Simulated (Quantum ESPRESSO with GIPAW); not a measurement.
# Why O(3) and O(1) differ in the NMR of SrH₂O₂·H₂O

SrH₂O₂·H₂O in the monoclinic space group P2₁. GIPAW with PBEsol, as programmed for Quantum ESPRESSO, gave the shielding tensors, after the atoms had been relaxed in the given cell. The method adds up four parts: the currents of the core electrons, of the valence electrons as smooth waves, and two corrections for what these waves miss close to the nucleus, one diamagnetic and one paramagnetic.

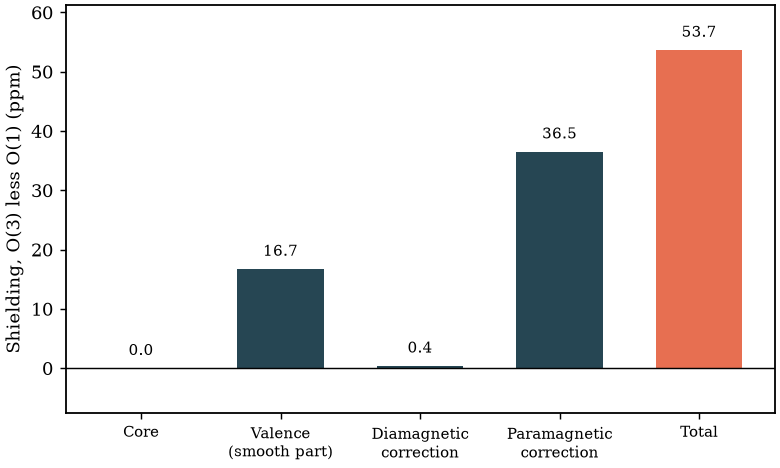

```
site                      neighbours   core  valence  diamagnetic corr. paramagnetic corr. shielding (ppm)
O(1)  the oxygen of a hydroxyl group  270.5     35.3               17.6              −189.5            133.9
O(2)  the oxygen of a hydroxyl group  270.5     43.8               17.6              −170.4            161.6
O(3)  the oxygen of a water molecule  270.5     52.0               18.0              −153.0            187.6
```

O(3) is shielded by 53.7 ppm more than O(1). Most of this, 36.5 ppm, comes from the paramagnetic correction. The core part is that of the free atom and so the same on both. The paramagnetic part depends on how easily the field mixes filled with empty states around the atom, which is where neighbours and bonds tell. Whether SrH₄O₃ takes this structure at room conditions isn't tested here.

Values given without a source come from calculations.

Measured cost of this study's runs, whether or not they are used above (PBEsol, SrH4O3, 16 atoms, k-mesh 5×3×3, cutoff 55 Ry), all on 4 MPI ranks of Arm Neoverse V2, shared host:

| program | run | wall time |
| --- | --- | --- |
| Quantum ESPRESSO | SCF | 60 s |
| Quantum ESPRESSO's gipaw.x | NMR shieldings | 8.1 min |

Each time is that of one step. Some steps read the files of earlier runs, which need not all be listed here.

[This study's Quantum ESPRESSO runs used a patched development version (8.0dev).]
